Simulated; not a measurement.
# Neighbours in Cd₂Os₂O₇, shell by shell

Cd₂Os₂O₇, cubic, space group Fd3̄m (No. 227), a = 10.059 Å. Cell and atoms were relaxed with LDA.

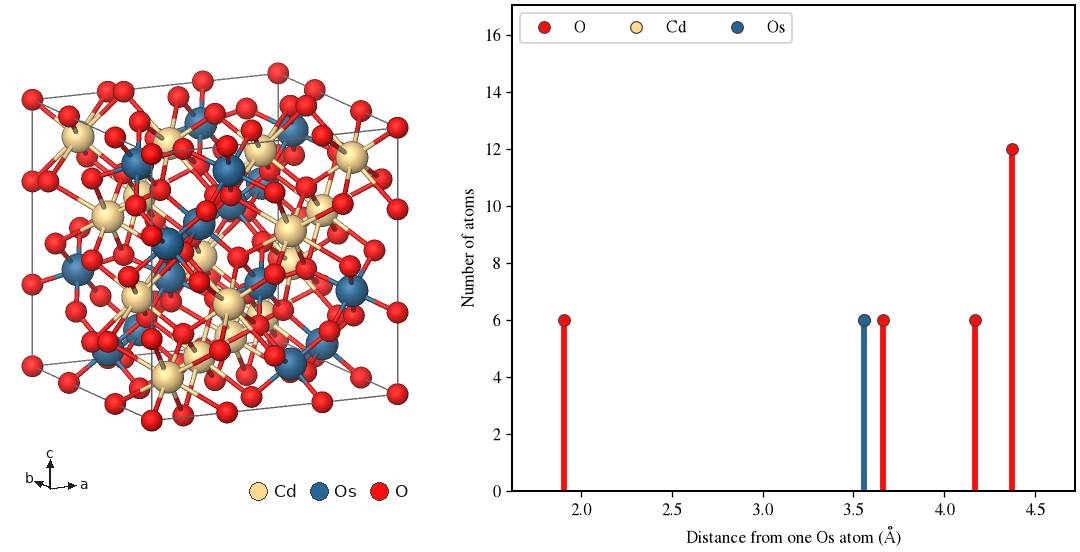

Counting outward from one Os, the atoms come in shells: 6 O at 1.91 Å, 6 Cd at 3.56 Å, 6 Os at 3.56 Å and 6 O at 3.66 Å. These are the distances at which a pair distribution function of the crystal peaks. The nearest other Os atoms lie 3.56 Å away, 1.86 times as far as the first shell.

| distance (Å) | element | atoms |
| --- | --- | --- |
| 1.907 | O | 6 |
| 3.556 | Cd | 6 |
| 3.556 | Os | 6 |
| 3.665 | O | 6 |
| 4.170 | O | 6 |
| 4.375 | O | 12 |

Cost of the run (cell relaxation, LDA, Cd2Os2O7, 22 atoms, k-mesh 8×8×8, cutoff 420 eV): 3.8 s of wall time on 1 × NVIDIA GB200 (shared by up to 2 runs) with 16 threads of Arm Neoverse V2, shared host.
